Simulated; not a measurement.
**CH₇NSiZn: inputs that go wrong**

Aim: try 3 inputs for CH₇NSiZn as typed, read how each ends, and find what has to change.

Computed with an electronic-structure code, Gaussian basis. Level: the settings change from run to run.

### Step 1. The relaxed structure

The geometry comes from an earlier relaxation with PBE0-D4 in a triple-zeta def2 set; it is a stationary point, not always the lowest conformer.

SMILES `C[SiH2][NH][ZnH]`, 11 atoms, charge 0, spin multiplicity 1.

Atoms are counted from 1 here; the program's logs count them from 0.

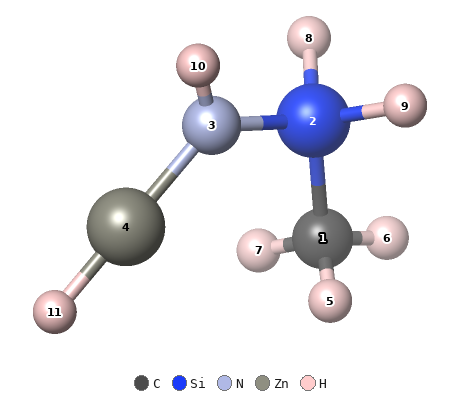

The structure; carbon dark grey, silicon blue, nitrogen light blue, zinc grey, hydrogen pink; atoms are numbered from 1 in the order of the file.

### Step 2. Input 1

in.yaml

```yaml
crystal:
  periodic: [false, false, false]
  atoms:
    - {symbol: C, position_ang: [-1.037431, 0.995162, -0.265799]}
    - {symbol: Si, position_ang: [0.503405, 0.628969, 0.729917]}
    - {symbol: N, position_ang: [1.058507, -0.938839, 0.314799]}
    - {symbol: Zn, position_ang: [0.302647, -2.078720, -0.889992]}
    - {symbol: H, position_ang: [-0.834034, 0.974529, -1.340422]}
    - {symbol: H, position_ang: [-1.419237, 1.990383, -0.024509]}
    - {symbol: H, position_ang: [-1.834108, 0.277632, -0.048882]}
    - {symbol: H, position_ang: [0.179446, 0.749946, 2.184770]}
    - {symbol: H, position_ang: [1.523353, 1.685819, 0.448823]}
    - {symbol: H, position_ang: [1.891296, -1.260216, 0.788184]}
    - {symbol: H, position_ang: [-0.333844, -3.024653, -1.896899]}
basis:
  gaussian: {orbitals: cc-pVTZ-PP}
hamiltonian: {xc: {name: wB97}}
scf: {lower_state_search: full}
```

Run with:

```console
$ dft run in.yaml --threads 4 --pin off --events-out ev --progress --plain --max-ram 10444MiB
```

What it wrote:

```text
Functional definition: wB97
  name "wB97"
  cite "Chai & Head-Gordon, J. Chem. Phys. 128, 084106 (2008) doi:10.1063/1.2834918"
  cite "Becke, J. Chem. Phys. 107, 8554 (1997) doi:10.1063/1.475007"
  parameter omega = 0.4/bohr
  parameter cx1 = 1.13116
  parameter cx2 = -2.74915
  parameter cx3 = 12.0900
  parameter cx4 = -5.71642
  parameter css1 = -2.55352
  parameter css2 = 11.8926
  parameter css3 = -26.9452
  parameter css4 = 17.0927
  parameter cos1 = 3.99051
  parameter cos2 = -17.0066
  parameter cos3 = 1.07292
  parameter cos4 = 8.88211
  # The coefficients of nought are those of the uniform gas.
  exchange = spin_sum(e_x_unif_sr(omega)*poly(b97_u_x, 1, cx1, cx2, cx3, cx4)) + exact_x_lr(omega)
  correlation = spin_sum(e_c_pw_same_spin*poly(b97_u_same, 1, css1, css2, css3, css4))
      + integral(e_c_pw_opposite_spin*poly(b97_u_opposite, 1, cos1, cos2, cos3, cos4))
Error: <dir> the basis set cc-pVTZ-PP has no functions for C
```

Run time: 0.05 s. Hardware: 4 threads of Intel Xeon Platinum 8488C, shared host.

**Diagnosis.** The program refused the input. The basis set is misnamed or doesn't suit the job. Fix: name an orbital basis set that the library holds for every element here.

### Step 3. Input 2

in.yaml

```yaml
crystal:
  periodic: [false, false, false]
  atoms:
    - {symbol: C, position_ang: [-0.971456, 1.004728, -0.380757]}
    - {symbol: Si, position_ang: [0.319086, 0.728276, 0.523073]}
    - {symbol: N, position_ang: [0.702110, -0.891873, 0.350140]}
    - {symbol: Zn, position_ang: [0.479407, -2.170839, -0.771747]}
    - {symbol: H, position_ang: [-0.958869, 1.155667, -1.489396]}
    - {symbol: H, position_ang: [-1.134855, 2.061114, -0.095854]}
    - {symbol: H, position_ang: [-2.095953, 0.154419, 0.060634]}
    - {symbol: H, position_ang: [0.106494, 0.755167, 2.166414]}
    - {symbol: H, position_ang: [1.638657, 1.424704, 0.253832]}
    - {symbol: H, position_ang: [1.897258, -1.086471, 0.490980]}
    - {symbol: H, position_ang: [-0.458489, -2.809349, -2.040036]}
basis:
  gaussian: {orbitals: aug-pcseg-2, nuclear_model: gaussian}
magnetization: {spin_polarized: true, initial_magnetization: 0}
hamiltonian: {xc: {name: TPSS}, pseudopotentials: {relativity: none}}
scf: {lower_state_search: light}
```

Launched as before.

What it wrote:

```text
Error: YAML parse error: error: line 18 column 19: hamiltonian.xc: no functional is named "TPSS"; the names, which are not case-sensitive, are SVWN5, SPW92, PBE, PBE0, PBEsol, revPBE, revPBE0, RPBE, rPW86-PBE, HSE06, wPBEh, LC-wPBE, HISS, HF, BLYP, B3LYP, B3LYP5, BHLYP, CAM-B3LYP, r2SCAN, r2SCANh, r2SCAN0, r2SCAN50, B97, wB97, wB97X, wB97X-V, B97M-V, wB97M-V, B2PLYP, B2GP-PLYP, PBE0-DH, PBE-QIDH
  --> <input>:18:19
   |
16 |   gaussian: {orbitals: aug-pcseg-2, nuclear_model: gaussian}
17 | magnetization: {spin_polarized: true, initial_magnetization: 0}
18 | hamiltonian: {xc: {name: TPSS}, pseudopotentials: {relativity: none}}
   |                   ^ hamiltonian.xc: no functional is named "TPSS"; the names, which are not case-sensitive, are SVWN5, SPW92, PBE, PBE0, PBEsol, revPBE, revPBE0, RPBE, rPW86-PBE, HSE06, wPBEh, LC-wPBE, HISS, HF, BLYP, B3LYP, B3LYP5, BHLYP, CAM-B3LYP, r2SCAN, r2SCANh, r2SCAN0, r2SCAN50, B97, wB97, wB97X, wB97X-V, B97M-V, wB97M-V, B2PLYP, B2GP-PLYP, PBE0-DH, PBE-QIDH
19 | scf: {lower_state_search: light}
   |
```

Run time: 0.05 s. Hardware: 4 threads of Intel Xeon Platinum 8488C, shared host.

What is wrong: Refused before any calculation. The method's name isn't one that the program takes here. Its coordinates are also moved off the relaxed structure (shortest distance 1.11 Å, against 1.01 Å), and have to be restored too. Fix: name a functional that the program knows.

### Step 4. Input 3

in.yaml

```yaml
crystal:
  periodic: [false, false, false]
  atoms:
    - {symbol: C, position_ang: [-1.037431, 0.995162, -0.265799]}
    - {symbol: Si, position_ang: [0.503405, 0.628969, 0.729917]}
    - {symbol: N, position_ang: [1.058507, -0.938839, 0.314799]}
    - {symbol: Zn, position_ang: [0.302647, -2.078720, -0.889992]}
    - {symbol: H, position_ang: [-0.834034, 0.974529, -1.340422]}
    - {symbol: H, position_ang: [-1.419237, 1.990383, -0.024509]}
    - {symbol: H, position_ang: [-1.834108, 0.277632, -0.048882]}
    - {symbol: H, position_ang: [0.179446, 0.749946, 2.184770]}
    - {symbol: H, position_ang: [1.523353, 1.685819, 0.448823]}
    - {symbol: H, position_ang: [1.891296, -1.260216, 0.788184]}
    - {symbol: H, position_ang: [-0.333844, -3.024653, -1.896899]}
basis:
  gaussian: {orbitals: LANL2DZ}
hamiltonian: {xc: {name: BLYP}}
accuracy: high
output: {forces: true}
```

Same command.

What it wrote:

```text
Error: <dir> can't be read: No such file or directory (os error 2)
```

Wall time 0.05 s (4 threads of Intel Xeon Platinum 8488C, shared host).

**Diagnosis.** Nothing was computed: the input was turned down at the start. Its message: «<dir> can't be read: No such file or directory (os error 2)» No basis of that name is known. The cure: name a listed orbital basis.

### Step 5. How the tries ended

| input | level | ended | cause | time |
| --- | --- | --- | --- | --- |
| 1 | wB97/cc-pVTZ-PP | refused | the basis set is misnamed or doesn't suit the job | 0.05 s |
| 2 | TPSS/aug-pcseg-2 | refused | the method's name isn't one that the program takes here | 0.05 s |
| 3 | BLYP/LANL2DZ | refused | no basis of that name is known | 0.05 s |

In words: 3 refused. A refusal costs next to no computing time.
